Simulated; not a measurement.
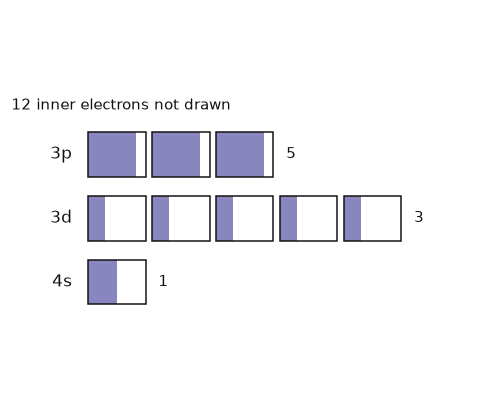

**Figure 1.** The outer shells as the input fills them: a box for each of the 2l + 1 orbitals, shaded by the share of the shell that is filled, with the electron count at the right.

## Run report: Ti⁺, atomic calculation

Ti⁺ (Z = 22, 21 electrons) in the configuration [Ne] 3s2 3p5 3d3 4s1 (high spin). Computed at this level: scalar-relativistic Kohn-Sham, r2SCAN, spin-polarised, spherical densities, finite nucleus (the in-house radial solver).

**Input file**
```
Z 22
configuration [Ne] 3s2 3p5 3d3 4s1
relativity scalar-relativistic
functional r2scan,r2scan
spin polarised
nucleus finite rms 3.5921 fm
c 137.035999084
```

Energies in input and log are in hartree, lengths in bohr (the nuclear radius in fm).

**The program's output**
```
1s      1   1.0000        -180.09937924
2s      1   1.0000         -20.36943735
2p      1   3.0000         -16.87931386
3s      1   1.0000          -2.77525742
3p      1   3.0000          -1.85890422
3d      1   3.0000          -0.50655503
4s      1   1.0000          -0.41931843
1s      2   1.0000        -180.07988547
2s      2   1.0000         -20.31830937
2p      2   3.0000         -16.82658386
3s      2   1.0000          -2.56457699
3p      2   2.0000          -1.65089130
3d      2   0.0000          -0.30650076
4s      2   0.0000          -0.26975590
Etot -852.3446827579221
Ekin 859.5711267009412
Encl -2019.8321294110863
Eh 349.8793092559662
Exc -41.96298930374323
err 1.5796303813246382e-06
it 14
```

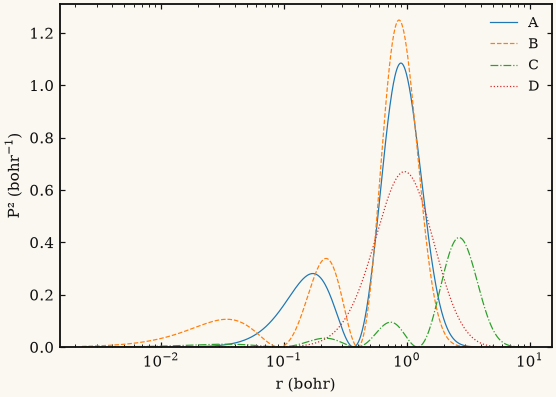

**Figure 2.** The radial probability densities P² of 3s up, 3p up, 3d up and 4s up. A is 3p up; B is 3s up; C is 4s up; D is 3d up. 3s up: outer maximum at 0.867 bohr, ⟨r⟩ = 1.00 bohr, 2 nodes, eigenvalue −75.5 eV; 3p up: outer maximum at 0.899 bohr, ⟨r⟩ = 1.08 bohr, 1 node, eigenvalue −50.6 eV; 3d up: outer maximum at 0.961 bohr, ⟨r⟩ = 1.43 bohr, 0 nodes, eigenvalue −13.8 eV; 4s up: outer maximum at 2.67 bohr, ⟨r⟩ = 3.07 bohr, 3 nodes, eigenvalue −11.4 eV.

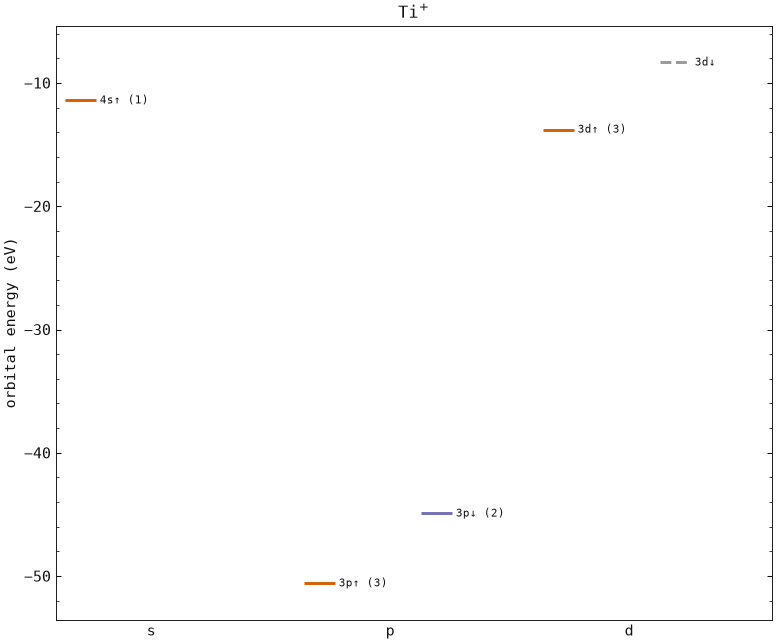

**Figure 3.** The outer levels are drawn (occupations in brackets, up spins at the left of each column and down spins at the right, empty levels dashed). The highest occupied level is 4s up at −11.4 eV. From the top down the occupied levels run 4s up (−11.4 eV), 3d up (−13.8 eV), 3p down (−44.9 eV), 3p up (−50.6 eV). The lowest empty level drawn is 3d down at −8.34 eV. The largest exchange splitting (down less up) among the shells drawn in both spins is that of 3p, 5.66 eV.

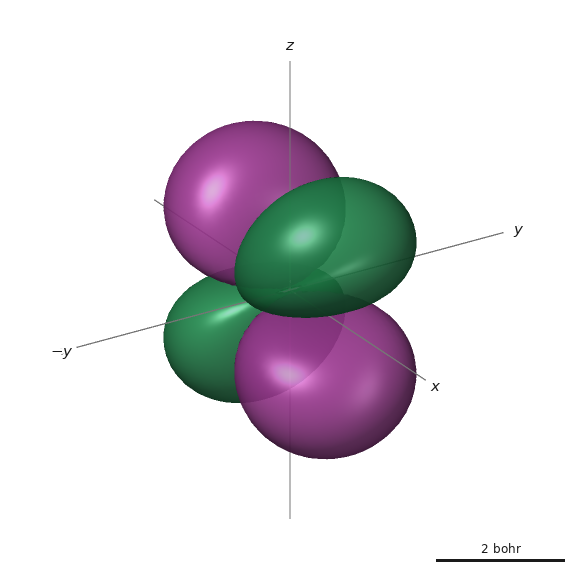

**Figure 4.** The 3d(xz) orbital of down spin. The surface of constant |ψ| that holds about 85 % of the electron is drawn, green where ψ is positive and pink where it is negative. The radial function comes from the spherical calculation and is multiplied by a real spherical harmonic; the overall sign is chosen so that the largest lobe of P(r) is positive; at the scalar-relativistic level it is the large component. It has the nodal planes xy and yz and no radial node. The maximum of P² lies at 0.976 bohr, ⟨r⟩ = 1.53 bohr, 90 % of the charge lies within 2.72 bohr, and the eigenvalue is −8.34 eV (the orbital is empty).

**Key numbers**

- outcome: converged
- total energy: −852.344683 hartree
- kinetic energy: 859.571127 hartree
- electron–nucleus energy: −2019.8321 hartree
- Hartree energy: 349.879309 hartree
- exchange–correlation energy: −41.962989 hartree
- radius at density 0.001 e/bohr³: 4.14 bohr
- SCF iterations: 14
- hardware: 1 CPU thread, shared host

Timing: the run behind this took 0.15 s (wall time) on one thread (processor not recorded).
